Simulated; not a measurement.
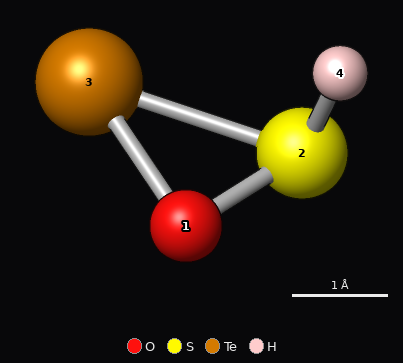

*The structure as given in the input (ball-and-stick view, seen at a tilt; atoms are numbered from 1 in the order of the input).*

Bond lengths as drawn: H–S 1.37 Å, O–S 1.61 Å, O–Te 2.06 Å and S–Te 2.37 Å.

## Single-point calculation of HTeSO (charge +1)

The run: single-point calculation of HTeSO, charge +1. Method and program: RHF-CCSD(T), frozen core/def2-TZVPP.

The geometry was changed on purpose from one at this level: PBE0-D4/def2-TZVP.

Input
```yaml
crystal:
  periodic: [false, false, false]
  atoms:
    - {symbol: O, position_ang: [0.762604, -0.659867, 0.507870]}
    - {symbol: S, position_ang: [0.144797, -0.071698, -0.858867]}
    - {symbol: Te, position_ang: [-1.228906, -0.537278, 1.020973]}
    - {symbol: H, position_ang: [0.321504, 1.268844, -0.669975]}
basis:
  gaussian: {orbitals: def2-TZVPP}
total_charge: 1
correlation: {method: ccsd_t}
```

Run on 2 threads of Arm Neoverse V1, 23 GiB of memory available, shared host.

Launched with:
```bash
dft run in.yaml --threads 2 --pin off --events-out ev --progress --plain --max-ram 4352MiB
```

Log
```
Functional definition: HF
  name "HF"
  cite "Fock, Z. Phys. 61, 126 (1930) doi:10.1007/BF01340294"
  parent pbe
  exchange = exact_x
  correlation = 0
1000 factors; integrals over basis functions are off by at most 1.0e-3 eV
mean field evaluation 1: about -20120.6691 eV, gradient 5.8e1 eV
mean field evaluation 2: about -20121.0450 eV, gradient 5.8e1 eV
mean field evaluation 4: about -20127.1855 eV, gradient 4.1e0 eV
mean field evaluation 8: about -20127.2683 eV, gradient 3.8e-1 eV
mean field evaluation 16: about -20127.2693 eV, gradient 1.8e-6 eV
mean field evaluation 32: about -20112.7401 eV, gradient 1.2e1 eV
mean field evaluation 64: about -20107.8546 eV, gradient 1.7e1 eV
mean field evaluation 96: about -20123.0499 eV, gradient 2.8e-3 eV
mean field -20127.26934147 eV, -739.6635055460 hartree, gradient 1.8e-6 eV, S^2 0.000000; 0 other end points of the search recorded, 0 dependent functions left out; unrestricted orbitals would lower it
10 core orbitals not correlated: weight in the atoms' cores, before any rotation towards them, 1.000 or more for the frozen orbitals, at most 0.000 for the correlated occupied ones
reference -20127.26934147 eV, -739.6635055460 hartree; 14, 14 occupied and 113, 113 virtual orbitals, 1000 factors
second order -23.51088498 eV of doubles, -0.00000000 eV of singles
cycle   1  -22.28789061 eV  change     1.2e0 eV  update   1.4e-1
cycle   2  -22.95792468 eV  change   -6.7e-1 eV  update   5.3e-2
cycle   3  -23.14940860 eV  change   -1.9e-1 eV  update   2.8e-2
cycle   4  -23.12190529 eV  change    2.8e-2 eV  update   9.7e-3
cycle   5  -23.11636898 eV  change    5.5e-3 eV  update   5.2e-3
cycle   6  -23.12116821 eV  change   -4.8e-3 eV  update   1.9e-3
cycle   7  -23.12091983 eV  change    2.5e-4 eV  update   9.2e-4
cycle   8  -23.12016783 eV  change    7.5e-4 eV  update   3.4e-4
cycle   9  -23.12032048 eV  change   -1.5e-4 eV  update   2.0e-4
cycle  10  -23.12033550 eV  change   -1.5e-5 eV  update   1.2e-4
cycle  11  -23.12025817 eV  change    7.7e-5 eV  update   7.6e-5
cycle  12  -23.12033884 eV  change   -8.1e-5 eV  update   5.1e-5
cycle  13  -23.12033380 eV  change    5.0e-6 eV  update   2.9e-5
```

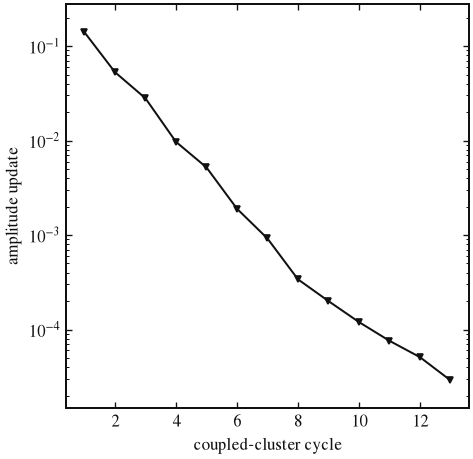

*Convergence of the coupled-cluster equations: amplitude update against the coupled-cluster cycle.*

The residual falls at every step.

```
perturbative correction -0.92664846 eV, -0.0340537028 hartree
Total energy: -20151.31632374 eV, -740.5472158446 hartree
```

Results in brief

```tsv
quantity	value
outcome	converged
total energy	−20151.3163 eV
mean-field energy	−20127.2693 eV
CCSD correlation	−23.1203 eV
(T) correction	−0.9266 eV
T1 diagnostic	0.018
SCF solution under orbital rotations	stable within restricted orbitals
wall time	28 s (CPU time 54 s)
peak memory	0.83 GiB
```
